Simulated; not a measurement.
# How the atoms sit in CaZrF₆

CaZrF₆ in the cubic space group Fm3̄m, a = 8.511 Å. Cell and atoms were relaxed with PBEsol.

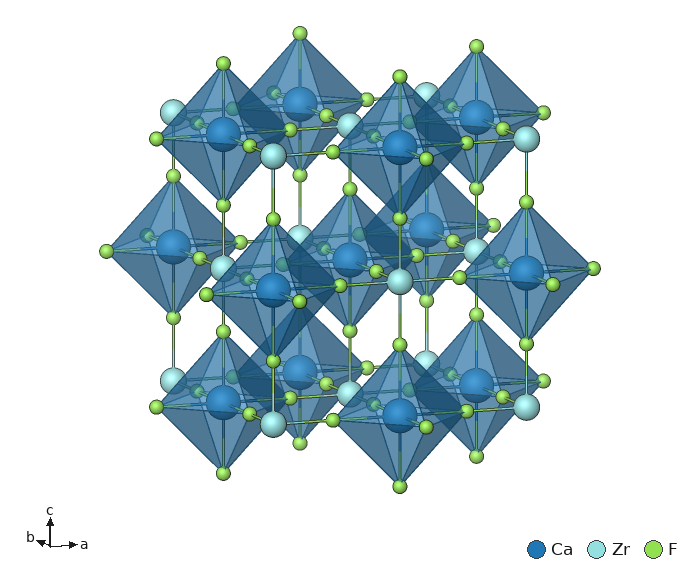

The Ca atoms sit inside the shaded polyhedra. The frame is the conventional cell. Atoms beyond the cell are drawn where they complete the neighbours of those inside.

Each Ca has six F neighbours, 2.25 Å away, at the corners of a regular octahedron. Each Zr has six F neighbours, 2.01 Å away, at the corners of a regular octahedron. No two CaF₆ octahedra have an atom in common. No two ZrF₆ octahedra have an atom in common. Each F is bound to one Ca and one Zr. The bonds link all atoms into one three-dimensional net.

With 4 formula units in a cell of 616.5 Å³ the density is 2.64 g/cm³.

Measured cost: 10 s on 1 thread of AMD EPYC 9R45 (Zen 5), shared host (cell relaxation, PBEsol, CaZrF6, 8 atoms, k-mesh 6×6×6, cutoff 420 eV).
